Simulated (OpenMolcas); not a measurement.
**Run report: Co²⁺, multiconfigurational calculation**

System: Co²⁺, among 6 point charges of −2.2 e at 1.68 Å, octahedron (Oh), whose field is part of the energies.
Method: state-averaged CASSCF, active space 7 electrons in the shell 3d, basis ANO-RCC-VDZP, DKH2 scalar Hamiltonian, spin-orbit coupling by RASSI with atomic mean-field integrals (OpenMolcas).

### Input
```
&GATEWAY
Coord
1

Co 0.0 0.0 0.0
Basis=ANO-RCC-VDZP
Group=XYZ
NoMove
AngMom=0.0 0.0 0.0
AMFI
XField
3 Angstrom 0
1.680000 0.000000 0.000000 -2.200000
0.000000 1.680000 0.000000 -2.200000
0.000000 0.000000 1.680000 -2.200000
&SEWARD
&RASSCF
FileOrb=start.orb
Symmetry=1
Spin=4
nActEl=7 0 0
Inactive=3 6
Ras2=5 0
CIRoot=10 10 1
SDav=10
CIMx=300
Iter=120 100
PrWF=0.3
OrbListing=Nothing
MaxOrb=0
SupSym
1
10 4 5 6 7 8 11 12 13 14 15
0
>>> COPY $Project.JobIph JOB001
&RASSCF
FileOrb=start.orb
Symmetry=1
Spin=2
nActEl=7 0 0
Inactive=3 6
Ras2=5 0
CIRoot=40 40 1
SDav=40
CIMx=300
Iter=120 100
PrWF=0.3
OrbListing=Nothing
MaxOrb=0
SupSym
1
10 4 5 6 7 8 11 12 13 14 15
0
>>> COPY $Project.JobIph JOB002
&RASSI
NrOfJobIphs=2 10 40
1 2 3 4 5 6 7 8 9 10
1 2 3 4 5 6 7 8 9 10 11 12 13 14 15 16 17 18 19 20 21 22 23 24 25 26 27
28 29 30 31 32 33 34 35 36 37 38 39 40
IphNames
JOB001
JOB002
EJob
SpinOrbit
DIPRint=1.0
SOCoupling=1000.0
Subsets=2
Property=9
'ANGMOM' 1 'ANGMOM' 2 'ANGMOM' 3 'MLTPL  1' 1 'MLTPL  1' 2 'MLTPL  1' 3
'AMFI' 1 'AMFI' 2 'AMFI' 3
SOProperty=3
'ANGMOM' 1 'ANGMOM' 2 'ANGMOM' 3
```

The file start.orb holds starting orbitals from an earlier step. A driver script formed the levels outside the program, from RASSI's spin-orbit matrix and the active-space energies, averaged over the components of each term or state.

Hardware: 1 CPU thread, shared host.

### The program's output (extracts)
```
--- SEWARD ---
Basis set label: CO.ANO-RCC...5S4P2D1F.

      Electronic valence basis set:
      ------------------
      Associated Effective Charge  27.000000 au
      Associated Actual Charge     27.000000 au
      Nuclear Model: Point charge

      Shell  nPrim  nBasis  Cartesian Spherical Contaminant
         s      21       5        X
         p      15       4        X
         d      10       2                 X
         f       6       1                 X
                  Relativistic Douglas-Kroll-Hess integrals:
                    - DKH order of Hamiltonian: 2
                    - DKH order of Properties : 0
                  Atomic mean-field integrals
--- RASSCF ---
Wave function specifications:
      -----------------------------

      Number of closed shell electrons          18
      Number of electrons in active shells       7
      Max number of holes in RAS1 space          0
      Max nr of electrons in RAS3 space          0
      Number of inactive orbitals                9
      Number of active orbitals                  5
      Number of secondary orbitals              20
      Spin quantum number                      1.5
      State symmetry                             1
Orbital specifications:
      -----------------------

      Symmetry species                           1   2
                                                ag  au
      Frozen orbitals                            0   0
      Inactive orbitals                          3   6
      Active orbitals                            5   0
      RAS1 orbitals                              0   0
      RAS2 orbitals                              5   0
      RAS3 orbitals                              0   0
      Secondary orbitals                         7  13
      Deleted orbitals                           0   0
      Number of basis functions                 15  19
      Number of CSFs                            10
      Number of root(s) required                10
      Iter CI   SX   CI       RASSCF       Energy    max ROT     max BLB   max BLB  Level Ln srch  Step   QN
          iter iter root      energy       change     param      element    value   shift minimum  type update
 Nr of preliminary CI iterations:   1
      Total energies have been shifted. Add                -1000.00 au
        1   1    6    0  -399.28980476    0.00E+00  -1.07E-01*   6  13 1  2.63E-01*  0.00   0.00    SX    NO
        2   1    6    0  -399.31048799   -2.07E-02*  8.29E-02    4  10 2  2.01E-01*  0.00   0.00    SX    NO
        3   1    6    0  -399.30926406    1.22E-03* -7.23E-02    4  10 2 -1.98E-01*  0.00   0.00    SX    NO
        4   1    6    0  -399.31291785   -3.65E-03*  7.47E-02    4  10 2  1.94E-01*  0.00   0.00    SX    NO
        5   1    6    0  -399.31033901    2.58E-03* -2.38E-02    4  10 2 -1.96E-01*  0.00   0.49    LS   YES
        6   1    6    0  -399.33965765   -2.93E-02* -2.53E-02    4  10 2 -7.00E-02*  0.00   1.59    SX   YES
        7   1    6    0  -399.34126966   -1.61E-03*  2.15E-02    4  10 2  5.96E-02*  0.00   0.55    SX   YES
        8   1    6    0  -399.34197431   -7.05E-04* -1.88E-02    4  10 2 -5.09E-02*  0.00   0.53    SX   YES
        9   1    6    0  -399.34251408   -5.40E-04*  1.68E-02    4  10 2  4.53E-02*  0.00   0.53    SX   YES
       10   1    6    0  -399.34280030   -2.86E-04* -1.54E-02    4  10 2 -4.11E-02*  0.00   0.52    SX   YES
        ...
       46   1    5    0  -399.34401564    1.05E-07* -5.02E-03    6  12 2 -1.83E-02*  0.00   0.50    SX   YES
       47   1    5    0  -399.34426309   -2.47E-04*  1.45E-03    6  12 2  7.48E-03*  0.00   0.71    QN   YES
       48   1    3    0  -399.34431239   -4.93E-05*  1.72E-06    5  11 2  2.10E-05   0.00   1.00    QN   YES
       49   1    3    0  -399.34431239   -1.49E-10  -2.87E-07    6  12 2  2.58E-06   0.00   1.17    QN   YES
      Convergence after 49 iterations
       50   1    3    0  -399.34431239   -2.27E-12  -2.87E-07    3   9 1 -4.28E-08   0.00   1.17    QN   YES
      Natural orbitals and occupation numbers for root  1
      sym 1:   1.015558   1.984442   1.015558   1.984442   1.000000
      Natural orbitals and occupation numbers for root  2
      sym 1:   1.958351   1.958351   1.041649   1.041649   1.000000
      Natural orbitals and occupation numbers for root  3
      sym 1:   1.988876   1.011124   1.000000   1.988876   1.011124
::    RASSCF root number  1 Total energy:  -1399.40653260
::    RASSCF root number  2 Total energy:  -1399.40653260
::    RASSCF root number  3 Total energy:  -1399.40653260
::    RASSCF root number  4 Total energy:  -1399.35854518
::    RASSCF root number  5 Total energy:  -1399.35854518
::    RASSCF root number  6 Total energy:  -1399.35854518
::    RASSCF root number  7 Total energy:  -1399.30054822
::    RASSCF root number  8 Total energy:  -1399.28244744
::    RASSCF root number  9 Total energy:  -1399.28244744
::    RASSCF root number 10 Total energy:  -1399.28244744
--- RASSCF ---
Wave function specifications:
      -----------------------------

      Number of closed shell electrons          18
      Number of electrons in active shells       7
      Max number of holes in RAS1 space          0
      Max nr of electrons in RAS3 space          0
      Number of inactive orbitals                9
      Number of active orbitals                  5
      Number of secondary orbitals              20
      Spin quantum number                      0.5
      State symmetry                             1
Orbital specifications:
      -----------------------

      Symmetry species                           1   2
                                                ag  au
      Frozen orbitals                            0   0
      Inactive orbitals                          3   6
      Active orbitals                            5   0
      RAS1 orbitals                              0   0
      RAS2 orbitals                              5   0
      RAS3 orbitals                              0   0
      Secondary orbitals                         7  13
      Deleted orbitals                           0   0
      Number of basis functions                 15  19
      Number of CSFs                            40
      Number of root(s) required                40
      Iter CI   SX   CI       RASSCF       Energy    max ROT     max BLB   max BLB  Level Ln srch  Step   QN
          iter iter root      energy       change     param      element    value   shift minimum  type update
 Nr of preliminary CI iterations:   1
      Total energies have been shifted. Add                -1000.00 au
        1   1    4    0  -399.22430127    0.00E+00   7.63E-03    8  15 1 -1.73E-02*  0.00   0.00    SX    NO
        2   1    6    0  -399.22441050   -1.09E-04* -6.71E-03    4  10 2 -1.94E-02*  0.00   0.00    SX    NO
        3   1    6    0  -399.22438130    2.92E-05*  7.26E-03    4  10 2  1.77E-02*  0.00   0.00    SX    NO
        4   1    6    0  -399.22433878    4.25E-05* -7.73E-03    4  10 2 -1.94E-02*  0.00   0.00    SX    NO
        5   1    6    0  -399.22429653    4.23E-05*  5.63E-03    4  10 2  2.05E-02*  0.00   0.48    SX   YES
        6   1    5    0  -399.22460836   -3.12E-04* -1.63E-03    4  10 2 -8.45E-03*  0.00   0.71    QN   YES
        7   1    4    0  -399.22467271   -6.44E-05* -2.23E-05    4  10 2 -8.83E-05   0.00   1.01    QN   YES
        8   1    3    0  -399.22467272   -1.00E-08* -2.82E-07    4  10 2  2.69E-06   0.00   1.00    QN   YES
        9   1    2    0  -399.22467272   -3.18E-12  -6.64E-08    4  10 2  4.24E-07   0.00   1.30    QN   YES
      Convergence after  9 iterations
       10   1    2    0  -399.22467272    6.82E-13  -6.64E-08    4  11 1  2.32E-08   0.00   1.30    QN   YES
      Natural orbitals and occupation numbers for root  1
      sym 1:   1.973194   1.952945   1.008126   1.941006   0.124728
      Natural orbitals and occupation numbers for root  2
      sym 1:   1.938236   1.958485   0.124728   1.970424   1.008126
      Natural orbitals and occupation numbers for root  3
      sym 1:   1.889806   1.929966   1.008911   1.138853   1.032463
::    RASSCF root number  1 Total energy:  -1399.34758826
::    RASSCF root number  2 Total energy:  -1399.34758826
::    RASSCF root number  3 Total energy:  -1399.31435124
::    RASSCF root number  4 Total energy:  -1399.31435124
::    RASSCF root number  5 Total energy:  -1399.31435124
::    RASSCF root number  6 Total energy:  -1399.30780514
::    RASSCF root number  7 Total energy:  -1399.30780514
::    RASSCF root number  8 Total energy:  -1399.30780514
::    RASSCF root number  9 Total energy:  -1399.28214995
::    RASSCF root number 10 Total energy:  -1399.28214995
::    RASSCF root number 11 Total energy:  -1399.28214995
::    RASSCF root number 12 Total energy:  -1399.27901068
::    RASSCF root number 13 Total energy:  -1399.25948460
::    RASSCF root number 14 Total energy:  -1399.25948460
::    RASSCF root number 15 Total energy:  -1399.25948460
::    RASSCF root number 16 Total energy:  -1399.25712142
::    RASSCF root number 17 Total energy:  -1399.25712142
::    RASSCF root number 18 Total energy:  -1399.25712142
::    RASSCF root number 19 Total energy:  -1399.24763340
::    RASSCF root number 20 Total energy:  -1399.24763340
::    RASSCF root number 21 Total energy:  -1399.22659865
::    RASSCF root number 22 Total energy:  -1399.22659865
::    RASSCF root number 23 Total energy:  -1399.22659865
::    RASSCF root number 24 Total energy:  -1399.21783178
::    RASSCF root number 25 Total energy:  -1399.21783178
::    RASSCF root number 26 Total energy:  -1399.21783178
::    RASSCF root number 27 Total energy:  -1399.21385456
::    RASSCF root number 28 Total energy:  -1399.21385456
::    RASSCF root number 29 Total energy:  -1399.17992511
::    RASSCF root number 30 Total energy:  -1399.17992511
--- RASSI ---
SPIN-FREE ENERGIES:
  (Shifted by EMIN (a.u.) =      -1399.4065325995)

 SF State       Relative EMIN(au)   Rel lowest level(eV)    D:o, cm**(-1)      L_eff

     1             0.0000000000        0.0000000000              0.0000         2.9
     2             0.0000000000        0.0000000000              0.0000         2.9
     3             0.0000000000        0.0000000000              0.0000         2.9
     4             0.0479874153        1.3058040917          10532.0203         3.0
     5             0.0479874153        1.3058040917          10532.0203         3.0
     6             0.0479874153        1.3058040917          10532.0203         3.0
    11             0.0589443420        1.6039572559          12936.7877         4.0
    12             0.0589443420        1.6039572559          12936.7877         4.0
    13             0.0921813579        2.5083825342          20231.4695         4.4
    14             0.0921813579        2.5083825342          20231.4695         4.4
    15             0.0921813579        2.5083825342          20231.4695         4.4
    16             0.0987274615        2.6865110888          21668.1732         3.8
    17             0.0987274615        2.6865110888          21668.1732         3.8
    18             0.0987274615        2.6865110888          21668.1732         3.8
     7             0.1059843788        2.8839818687          23260.8825         3.0
     8             0.1240851567        3.3765291259          27233.5440         1.1
     9             0.1240851567        3.3765291259          27233.5440         1.1
    10             0.1240851567        3.3765291259          27233.5440         1.1
    19             0.1243826528        3.3846244067          27298.8369         2.7
    20             0.1243826528        3.3846244067          27298.8369         2.7
    21             0.1243826528        3.3846244067          27298.8369         2.7
    22             0.1275219205        3.4700482328          27987.8265         4.0
    23             0.1470479962        4.0013798218          32273.3048         4.4
    24             0.1470479962        4.0013798218          32273.3048         4.4
    25             0.1470479962        4.0013798218          32273.3048         4.4
    26             0.1494111813        4.0656853645          32791.9639         4.6
    27             0.1494111813        4.0656853645          32791.9639         4.6
    28             0.1494111813        4.0656853645          32791.9639         4.6
    29             0.1588991968        4.3238674191          34874.3426         3.9
    30             0.1588991968        4.3238674191          34874.3426         3.9
    31             0.1799339488        4.8962521801          39490.9371         3.1
    32             0.1799339488        4.8962521801          39490.9371         3.1
    33             0.1799339488        4.8962521801          39490.9371         3.1
    34             0.1887008227        5.1348109725          41415.0435         4.3
    35             0.1887008227        5.1348109725          41415.0435         4.3
    36             0.1887008227        5.1348109725          41415.0435         4.3
    37             0.1926780390        5.2430365413          42287.9416         3.6
    38             0.1926780390        5.2430365413          42287.9416         3.6
    39             0.2266074858        6.1663038236          49734.5944         3.0
    40             0.2266074858        6.1663038236          49734.5944         3.0
Eigenvalues of complex Hamiltonian:
   -----------------------------------
  (Shifted by EMIN (a.u.) =      -1399.4065325995)

 SO State       Relative EMIN(au)   Rel lowest level(eV)    D:o, cm**(-1)     J-value

     1            -0.0029362192        0.0000000000              0.0000         3.4
     2            -0.0029362192        0.0000000000              0.0000         3.4
     3            -0.0013461083        0.0432691213            348.9890         3.3
     4            -0.0013461083        0.0432691213            348.9890         2.8
     5            -0.0013461083        0.0432691213            348.9890         3.4
     6            -0.0013461083        0.0432691213            348.9890         2.7
     7             0.0012336655        0.1134683427            915.1839         2.4
     8             0.0012336655        0.1134683427            915.1839         2.4
     9             0.0012336655        0.1134683427            915.1839         2.4
    10             0.0012336655        0.1134683427            915.1839         2.4
    11             0.0015803443        0.1229019550            991.2711         2.3
    12             0.0015803443        0.1229019550            991.2711         2.3
    13             0.0473536659        1.3684574876          11037.3540         2.9
    14             0.0473536659        1.3684574876          11037.3540         2.9
    15             0.0474981459        1.3723889880          11069.0637         2.6
    16             0.0474981459        1.3723889880          11069.0637         3.0
    17             0.0474981459        1.3723889880          11069.0637         2.7
    18             0.0474981459        1.3723889880          11069.0637         3.0
    19             0.0480136761        1.3864172816          11182.2095         2.6
    20             0.0480136761        1.3864172816          11182.2095         2.8
    21             0.0480136761        1.3864172816          11182.2095         2.6
    22             0.0480136761        1.3864172816          11182.2095         2.8
    23             0.0488619412        1.4094997494          11368.3822         2.5
    24             0.0488619412        1.4094997494          11368.3822         2.5
    25             0.0588794569        1.6820902400          13566.9727         3.5
    26             0.0588794569        1.6820902400          13566.9727         3.5
    27             0.0588794569        1.6820902400          13566.9727         2.9
    28             0.0588794569        1.6820902400          13566.9727         2.9
    29             0.0913427988        2.5654627743          20691.8527         3.1
    30             0.0913427988        2.5654627742          20691.8527         4.1
    31             0.0913427988        2.5654627743          20691.8527         3.1
    32             0.0913427988        2.5654627742          20691.8527         4.1
    33             0.0932442936        2.6172050842          21109.1826         3.6
    34             0.0932442936        2.6172050842          21109.1826         3.6
    35             0.0983799096        2.7569523131          22236.3200         3.4
    36             0.0983799096        2.7569523131          22236.3200         3.4
    37             0.0983799096        2.7569523131          22236.3200         2.9
    38             0.0983799096        2.7569523131          22236.3200         2.9
    39             0.0999804775        2.8005059847          22587.6041         2.8
    40             0.0999804775        2.8005059847          22587.6041         2.8
    41             0.1060601258        2.9659416437          23921.9326         2.6
Weights of the five most important spin-orbit-free states for each spin-orbit state.

 SO State  Total energy (au)           Spin-free states, spin, and weights
 -------------------------------------------------------------------------------------------------------
    1        -0.002936       2 1.5  0.3328    1 1.5  0.3328    3 1.5  0.3328   22 0.5  0.0006    5 1.5  0.0003
    2        -0.002936       1 1.5  0.3328    3 1.5  0.3328    2 1.5  0.3328   22 0.5  0.0006    4 1.5  0.0003
    3        -0.001346       3 1.5  0.5666    2 1.5  0.3015    1 1.5  0.1281    4 1.5  0.0009    6 1.5  0.0009
    4        -0.001346       1 1.5  0.5170    2 1.5  0.3957    3 1.5  0.0835    5 1.5  0.0009    6 1.5  0.0009
    5        -0.001346       3 1.5  0.5513    2 1.5  0.2476    1 1.5  0.1973    4 1.5  0.0009    6 1.5  0.0009
    6        -0.001346       1 1.5  0.4859    2 1.5  0.3835    3 1.5  0.1269    5 1.5  0.0009    6 1.5  0.0009
    7         0.001234       2 1.5  0.4531    1 1.5  0.2854    3 1.5  0.2538    6 1.5  0.0021    4 1.5  0.0021
    8         0.001234       2 1.5  0.4513    1 1.5  0.2903    3 1.5  0.2507    6 1.5  0.0025   12 0.5  0.0018
    9         0.001234       3 1.5  0.4127    1 1.5  0.3868    2 1.5  0.1929    5 1.5  0.0026   11 0.5  0.0020
   10         0.001234       3 1.5  0.4059    1 1.5  0.3606    2 1.5  0.2258    5 1.5  0.0026   11 0.5  0.0018
   11         0.001580       3 1.5  0.3330    2 1.5  0.3330    1 1.5  0.3330    4 1.5  0.0003    6 1.5  0.0003
   12         0.001580       1 1.5  0.3330    2 1.5  0.3330    3 1.5  0.3330    5 1.5  0.0003    4 1.5  0.0003
```

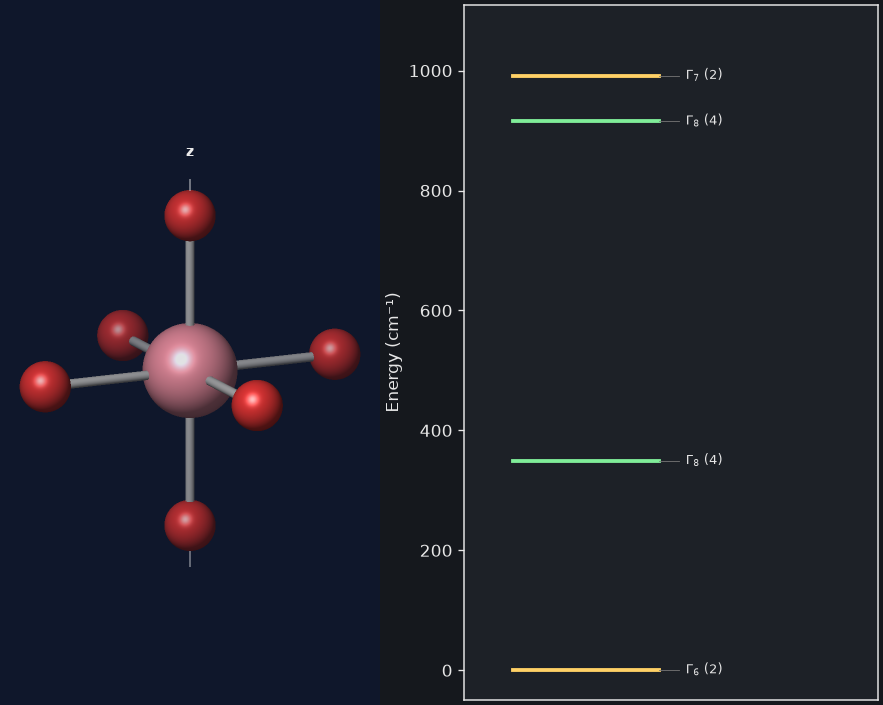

Co²⁺ (3d⁷) among 6 point charges of −2.2 e at 1.68 Å, arranged as: octahedron (Oh), with its levels. Labels give the representation in O, Td, D4 or D3 as the site allows (double group for half-integer spin) where it could be assigned and, in brackets, the degeneracy; spin-free states, where drawn, share the zero of the spin-orbit levels. The ground level is Γ₆, a Kramers doublet, 100 % from states of spin multiplicity 4. Its principal g values are 4.40, 4.40 and 4.40, isotropic. The next level lies at 349 cm⁻¹ (Γ₈).

### Summary

```tsv
quantity	value
outcome	converged
energy of the lowest spin-free term	−1399.40653 hartree
energy of the lowest spin-orbit level	−1399.40947 hartree
largest spread among components of a term	0.0 cm⁻¹
wall time	26 s
```

### Remarks

Without dynamic correlation the splittings between terms come out too large, often by 20 to 50 %. Limits: point charges lack covalency, field too small at true ligand charges; small active space favours high spin, ground spin may be wrong.
